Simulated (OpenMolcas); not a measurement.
## Excited-state calculation of C3NiO3 (charge +1) (part 3 of 3)

The same run, continued: C3NiO3, charge +1, multiplicity 2; MC-PDFT (ftBLYP)/ANO-RCC-VDZ, DKH2 (OpenMolcas 26.06). The geometry comes from this level: GFN2-xTB.

Geometry of the input (Å):
```
Ni 0.1364  0.2545  -0.0161
C  1.9874  -0.1977  -0.0873
O  3.0660  -0.4782  -0.1207
C  -1.1641  1.6539  0.0108
O  -1.9172  2.4754  0.0342
C  -0.7861  -1.3653  0.0612
O  -1.3224  -2.3425  0.1179
```

What the program printed, continued
```
++    Natural Bond Order analysis
      ---------------------------
      Based on LoProp computed density
      -------------------------------------------------------------------------------------
      Atom A       Atom B       Bond Order
      -------------------------------------------------------------------------------------
      NBO located      0.981 non-bonded electrons on atom NI1
      NBO located      0.990 non-bonded electrons on atom NI1
      NBO located      0.990 non-bonded electrons on atom NI1
      NBO located      0.990 non-bonded electrons on atom NI1
      NBO located      1.002 non-bonded electrons on atom NI1
      NBO located      0.999 non-bonded electrons on atom NI1
      NBO located      1.000 non-bonded electrons on atom NI1
      NBO located      1.000 non-bonded electrons on atom NI1
      NBO located      1.000 non-bonded electrons on atom NI1
      NBO located      1.000 non-bonded electrons on atom NI1
      NBO located      1.000 non-bonded electrons on atom NI1
      NBO located      0.995 non-bonded electrons on atom C2
      NBO located      0.999 non-bonded electrons on atom O3
      NBO located      0.995 non-bonded electrons on atom C4
      NBO located      0.999 non-bonded electrons on atom O5
      NBO located      0.995 non-bonded electrons on atom C6
      NBO located      0.999 non-bonded electrons on atom O7
      The remaining   19.737 electrons are to be considered as diffuse
--

--

      Von Neumann Entropy (Root   5) =  0.50000

      Mulliken population analysis for root number:  5
      -----------------------------------------------

++    Molecular charges:
      ------------------

      Mulliken charges per centre
      ---------------------------

                NI1     C2      O3      C4      O5      C6      O7
      Total   27.5209  5.6362  8.1912  5.6356  8.1914  5.6386  8.1863

      N-E      0.4791  0.3638 -0.1912  0.3644 -0.1914  0.3614 -0.1863

      Total electronic charge=   69.000000

      Total            charge=    1.000000
--

      Expectation values of various properties for root number:  5
      -----------------------------------------------------------

++    Molecular properties:
      ---------------------

      Charge (e):
                      =    1.0000
      Dipole Moment (debye):
      Origin of the operator (angstrom)=    0.0393    0.0726   -0.0043
                   X= -3.2693E-02               Y=  1.8527E-02               Z= -2.3139E-02           Total=  4.4130E-02
      Center of Charge (angstrom)
                     X=    0.03245606               Y=    0.07650130               Z=   -0.00915722
      Quadrupole Moment (debye*angstrom):
      Origin of the operator (angstrom)=    0.0393    0.0726   -0.0043
                  XX= -3.9153E+01              XY= -7.1174E-01              XZ= -5.3459E-02              YY= -4.0112E+01
                  YZ=  2.5819E-02              ZZ= -4.0868E+01
      In traceless form (debye*angstrom)
                  XX=  1.3369E+00              XY= -1.0676E+00              XZ= -8.0189E-02              YY= -1.0159E-01
                  YZ=  3.8728E-02              ZZ= -1.2353E+00
--

      Mulliken spin population analysis for root number:  5
      ---------------------------------------------------

++    Molecular charges:
      ------------------

      Mulliken spin population per centre
      ---------------------------

                NI1     C2      O3      C4      O5      C6      O7
      Total    0.9644  0.0058  0.0039  0.0060  0.0038  0.0073  0.0088

      Total electronic spin=    1.000000
--

      LoProp population analysis for root number:  5
      -----------------------------------------------

++    LoProp analysis:
      ----------------

++    Static properties:
      ------------------

      LoProp Charges per center

                   NI1      C2       O3       C4       O5       C6       O7
      Nuclear     28.0000   6.0000   8.0000   6.0000   8.0000   6.0000   8.0000
      Electronic -27.3166  -5.7991  -8.0804  -5.7973  -8.0802  -5.8478  -8.0786

      Total        0.6834   0.2009  -0.0804   0.2027  -0.0802   0.1522  -0.0786
--

      Natural Bond Order analysis for root number:  5

++    Natural Bond Order analysis
      ---------------------------
      Based on LoProp computed density
      -------------------------------------------------------------------------------------
      Atom A       Atom B       Bond Order
      -------------------------------------------------------------------------------------
      NBO located      1.011 non-bonded electrons on atom NI1
      NBO located      0.981 non-bonded electrons on atom NI1
      NBO located      0.987 non-bonded electrons on atom NI1
      NBO located      0.988 non-bonded electrons on atom NI1
      NBO located      0.992 non-bonded electrons on atom NI1
      NBO located      0.997 non-bonded electrons on atom NI1
      NBO located      0.999 non-bonded electrons on atom NI1
      NBO located      1.000 non-bonded electrons on atom NI1
      NBO located      1.000 non-bonded electrons on atom NI1
      NBO located      1.000 non-bonded electrons on atom NI1
      NBO located      1.000 non-bonded electrons on atom NI1
      NBO located      1.000 non-bonded electrons on atom NI1
      NBO located      0.995 non-bonded electrons on atom C2
      NBO located      0.999 non-bonded electrons on atom O3
      NBO located      0.995 non-bonded electrons on atom C4
      NBO located      0.999 non-bonded electrons on atom O5
      NBO located      0.995 non-bonded electrons on atom C6
      NBO located      0.999 non-bonded electrons on atom O7
      The remaining   18.739 electrons are to be considered as diffuse
--

--

      Average orbitals are written to the RASORB file
      Natural orbitals for root   1 are written to the RASORB.1 file
      Natural orbitals for root   2 are written to the RASORB.2 file
      Natural orbitals for root   3 are written to the RASORB.3 file
      Natural orbitals for root   4 are written to the RASORB.4 file
      Natural orbitals for root   5 are written to the RASORB.5 file
      Spin density orbitals for root   1 are written to the SPDORB.1 file
      Spin density orbitals for root   2 are written to the SPDORB.2 file
      Spin density orbitals for root   3 are written to the SPDORB.3 file
      Spin density orbitals for root   4 are written to the SPDORB.4 file
      Spin density orbitals for root   5 are written to the SPDORB.5 file

--- Stop Module: rasscf /rc=_RC_ALL_IS_WELL_ ---
           step6.RasOrb step6.RasOrb.1 step6.RasOrb.2 step6.RasOrb.3 step6.RasOrb.4 step6.RasOrb.5 step6.rasscf.h5 step6.SpdOrb.1 step6.SpdOrb.2 step6.SpdOrb.3 step6.SpdOrb.4
           step6.SpdOrb.5 xmldump
--- Module rasscf spent 2 seconds ---

--- Start Module: mcpdft ---

                                              &MCPDFT

                       available to each process: 1.9 GB of memory, 1 thread

 ###############################################################################
 ###    WARNING: Deprecation warning: KSDF should be replaced                ###
 ###    with FUNC keyword                                                    ###
 ###############################################################################

++    Wave function specifications:
      -----------------------------

      Number of closed shell electrons          60
      Number of electrons in active shells       9
      Max number of holes in RAS1 space          0
      Max nr of electrons in RAS3 space          0
      Number of inactive orbitals               30
      Number of active orbitals                  5
      Number of secondary orbitals              46
      Spin quantum number                      0.5
      State symmetry                             1
      Number of CSFs                             5
      Number of RASSCF root(s) available         5
--

++    Orbital specifications:
      -----------------------

      Symmetry species                           1
                                                 a
      Frozen orbitals                            0
      Inactive orbitals                         30
      Active orbitals                            5
      RAS1 orbitals                              0
      RAS2 orbitals                              5
      RAS3 orbitals                              0
      Secondary orbitals                        46
      Deleted orbitals                           0
      Number of basis functions                 81
--

++    MCPDFT specifications:
      ----------------------

      Cholesky decomposition                     On
      Type of calculation                        MC-PDFT
      On-Top Functional                          FT:BLYP
      Exchange scaling factor                    1.00
      Correlation scaling factor                 1.00
      Wave function energy weight                0.00
--

      Numerical integration parameters
      --------------------------------
      Radial quadrature type:                         MHL
      Size of radial grid:                            75
      Lebedev angular grid:                           29
      Angular grid pruned with the crowding factor:  3.00E+00
                                 and fading factor:  6.00E+00
      Screening threshold for integral computation:   1.00E-11
      Radial quadrature accuracy:                     1.00E-25
      Maximum batch size:                             128
      AO values are stored on disk

++    DFT functional specifications:
      ------------------------------
      Using Libxc version: 6.2.2
      Please cite the following reference:
      S. Lehtola, C. Steigemann, M. J.T. Oliveira, and M. A.L. Marques.,  SoftwareX 7, 1–5 (2018) doi:10.1016/j.softx.2017.11.002

      * Becke 88
        - A. D. Becke.,  Phys. Rev. A 38, 3098 (1988) doi:10.1103/PhysRevA.38.3098
      * Lee, Yang & Parr
        - C. Lee, W. Yang, and R. G. Parr.,  Phys. Rev. B 37, 785 (1988) doi:10.1103/PhysRevB.37.785
        - B. Miehlich, A. Savin, H. Stoll, and H. Preuss.,  Chem. Phys. Lett. 157, 200 (1989) doi:10.1016/0009-2614(89)87234-3
--
   File JOBOLD not found -- use JOBIPH.
      The MO-coefficients are taken from the file:
      JOBIPH
 Reference MC-SCF energies taken from JOBIPH

++    MC-PDFT RESULTS, STATE 0001
      ---------------------------

      MCSCF reference energy                                            -1857.11603758

      Integrated total density:                                                 69.000
      Integrated alpha density before functional transformation:                35.000
      Integrated  beta density before functional transformation:                34.000
      Integrated alpha density  after functional transformation:                39.174
      Integrated  beta density  after functional transformation:                29.826
      Integrated alpha tau     before functional transformation:                 0.000
      Integrated  beta tau     before functional transformation:                 0.000
      Integrated alpha tau      after functional transformation:                 0.000
      Integrated  beta tau      after functional transformation:                 0.000
      NOTE:
      Densities after transformation are intermediate quantities
      and should not be interpreted as real spin densities

      Exchange energy scaling factor                                          1.000000
      Correlation energy scaling factor                                       1.000000

      Integrated alpha exchange energy                                      -60.532885
      Integrated beta  exchange energy                                      -42.768176
      Integrated  correlation   energy                                       -2.765159

      Nuclear Repulsion energy                                            401.27383647
      CASSCF contribution energy                                        -1754.80312319
      On-top energy                                                      -106.06621962

      Total MCPDFT energy for state   1                                 -1860.86934280
--

++    MC-PDFT RESULTS, STATE 0002
      ---------------------------

      MCSCF reference energy                                            -1857.10367284

      Integrated total density:                                                 69.000
      Integrated alpha density before functional transformation:                35.000
      Integrated  beta density before functional transformation:                34.000
      Integrated alpha density  after functional transformation:                39.194
      Integrated  beta density  after functional transformation:                29.806
      Integrated alpha tau     before functional transformation:                 0.000
      Integrated  beta tau     before functional transformation:                 0.000
      Integrated alpha tau      after functional transformation:                 0.000
      Integrated  beta tau      after functional transformation:                 0.000
      NOTE:
      Densities after transformation are intermediate quantities
      and should not be interpreted as real spin densities

      Exchange energy scaling factor                                          1.000000
      Correlation energy scaling factor                                       1.000000

      Integrated alpha exchange energy                                      -60.533729
      Integrated beta  exchange energy                                      -42.753687
      Integrated  correlation   energy                                       -2.764141

      Nuclear Repulsion energy                                            401.27383647
      CASSCF contribution energy                                        -1754.80566310
      On-top energy                                                      -106.05155714

      Total MCPDFT energy for state   2                                 -1860.85722024
--

++    MC-PDFT RESULTS, STATE 0003
      ---------------------------

      MCSCF reference energy                                            -1857.09495180

      Integrated total density:                                                 69.000
      Integrated alpha density before functional transformation:                35.000
      Integrated  beta density before functional transformation:                34.000
      Integrated alpha density  after functional transformation:                39.176
      Integrated  beta density  after functional transformation:                29.824
      Integrated alpha tau     before functional transformation:                 0.000
      Integrated  beta tau     before functional transformation:                 0.000
      Integrated alpha tau      after functional transformation:                 0.000
      Integrated  beta tau      after functional transformation:                 0.000
      NOTE:
      Densities after transformation are intermediate quantities
      and should not be interpreted as real spin densities

      Exchange energy scaling factor                                          1.000000
      Correlation energy scaling factor                                       1.000000

      Integrated alpha exchange energy                                      -60.525241
      Integrated beta  exchange energy                                      -42.748390
      Integrated  correlation   energy                                       -2.764704

      Nuclear Repulsion energy                                            401.27383647
      CASSCF contribution energy                                        -1754.80813961
      On-top energy                                                      -106.03833556

      Total MCPDFT energy for state   3                                 -1860.84647517
--

++    MC-PDFT RESULTS, STATE 0004
      ---------------------------

      MCSCF reference energy                                            -1857.09071105

      Integrated total density:                                                 69.000
      Integrated alpha density before functional transformation:                35.000
      Integrated  beta density before functional transformation:                34.000
      Integrated alpha density  after functional transformation:                39.175
      Integrated  beta density  after functional transformation:                29.825
      Integrated alpha tau     before functional transformation:                 0.000
      Integrated  beta tau     before functional transformation:                 0.000
      Integrated alpha tau      after functional transformation:                 0.000
      Integrated  beta tau      after functional transformation:                 0.000
      NOTE:
      Densities after transformation are intermediate quantities
      and should not be interpreted as real spin densities

      Exchange energy scaling factor                                          1.000000
      Correlation energy scaling factor                                       1.000000

      Integrated alpha exchange energy                                      -60.526951
      Integrated beta  exchange energy                                      -42.752224
      Integrated  correlation   energy                                       -2.764534

      Nuclear Repulsion energy                                            401.27383647
      CASSCF contribution energy                                        -1754.79819096
      On-top energy                                                      -106.04370970

      Total MCPDFT energy for state   4                                 -1860.84190065
--

++    MC-PDFT RESULTS, STATE 0005
      ---------------------------

      MCSCF reference energy                                            -1857.08679955

      Integrated total density:                                                 69.000
      Integrated alpha density before functional transformation:                35.000
      Integrated  beta density before functional transformation:                34.000
      Integrated alpha density  after functional transformation:                39.169
      Integrated  beta density  after functional transformation:                29.831
      Integrated alpha tau     before functional transformation:                 0.000
      Integrated  beta tau     before functional transformation:                 0.000
      Integrated alpha tau      after functional transformation:                 0.000
      Integrated  beta tau      after functional transformation:                 0.000
      NOTE:
      Densities after transformation are intermediate quantities
      and should not be interpreted as real spin densities

      Exchange energy scaling factor                                          1.000000
      Correlation energy scaling factor                                       1.000000

      Integrated alpha exchange energy                                      -60.537482
      Integrated beta  exchange energy                                      -42.773740
      Integrated  correlation   energy                                       -2.764716

      Nuclear Repulsion energy                                            401.27383647
      CASSCF contribution energy                                        -1754.75989391
      On-top energy                                                      -106.07593833

      Total MCPDFT energy for state   5                                 -1860.83583224
--

::    MCPDFT root number  1 Total energy:  -1860.86934280
::    MCPDFT root number  2 Total energy:  -1860.85722024
::    MCPDFT root number  3 Total energy:  -1860.84647517
::    MCPDFT root number  4 Total energy:  -1860.84190065
::    MCPDFT root number  5 Total energy:  -1860.83583224

--- Stop Module: mcpdft /rc=_RC_ALL_IS_WELL_ ---
--- Module mcpdft spent 3 seconds ---

.##################.
.# Happy landing! #.
.##################.

    Timing: Wall=10.20 User=9.48 System=0.71
```

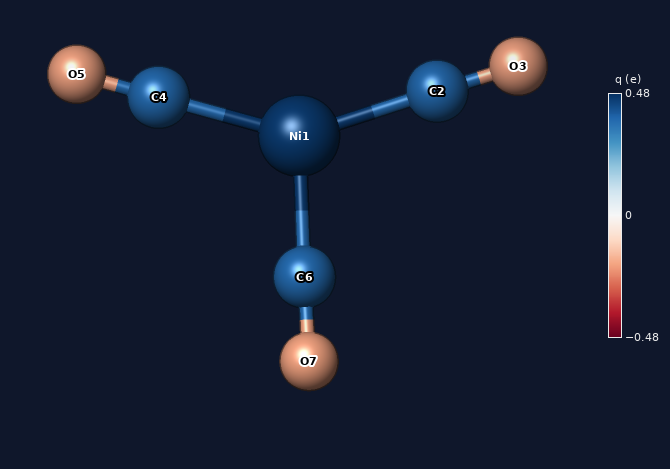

Mulliken charges, as the colour of each atom (ball-and-stick view, seen on its broad side; atoms are numbered from 1 in the order of the input). By element: Ni +0.46, C +0.37 and O −0.19 e.

Summary

```tsv
quantity	value
outcome	converged
total energy	−1860.869343 hartree
basis functions	81
hardware	1 thread of Arm Neoverse V2, 24 GiB of memory available, shared host
wall time	11 s
peak memory	0.16 GiB
```
